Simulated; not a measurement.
# GdP: magnetic order against temperature

GdP (space group Fm3̄m, No. 225), a = 5.740 Å. Classical Heisenberg spins (512 of them), simulated by Monte Carlo with exchange couplings computed with PBEsol with a Hubbard term (U − J = 6.0 eV on Gd, a chosen value on which the result depends).

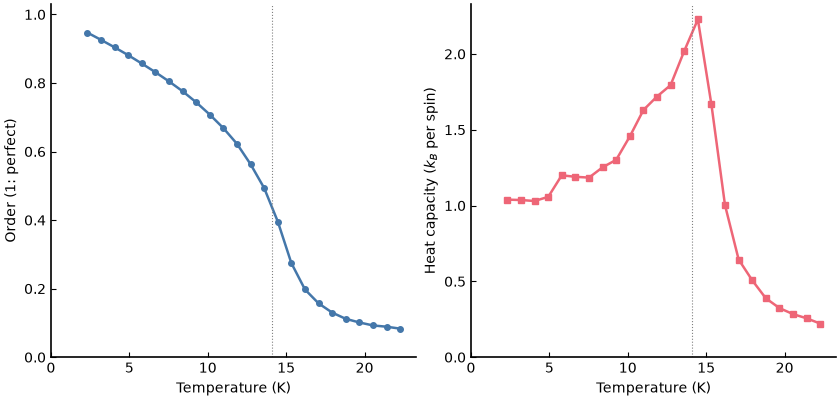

The heat capacity peaks near 14.1 K, where the antiferromagnetic order breaks down; the grid of temperatures makes this uncertain by some 0.9 K. Mean-field theory with the same couplings puts the transition at 19.5 K, about 40 % higher, because it leaves out the fluctuations of neighbouring spins. Couplings and temperature belong to the order that was computed; the real material may order differently. Above the peak a little order remains because the simulated piece of crystal is finite, and the scatter of the points is statistical. Towards low temperature the heat capacity tends to one k_B per spin, not to zero: the spins are classical vectors.

The structure is taken as given: this run doesn't tell whether it is the form that the compound takes at room conditions.

Run time: 19 min on 4 threads of Arm Neoverse V1, shared host (SCF, exchange couplings and bands, from a saved state, PBEsol+U, spin-polarised, GdP, 4 atoms, k-mesh 12×12×6, cutoff 420 eV). The earlier runs whose files it reads are not counted.
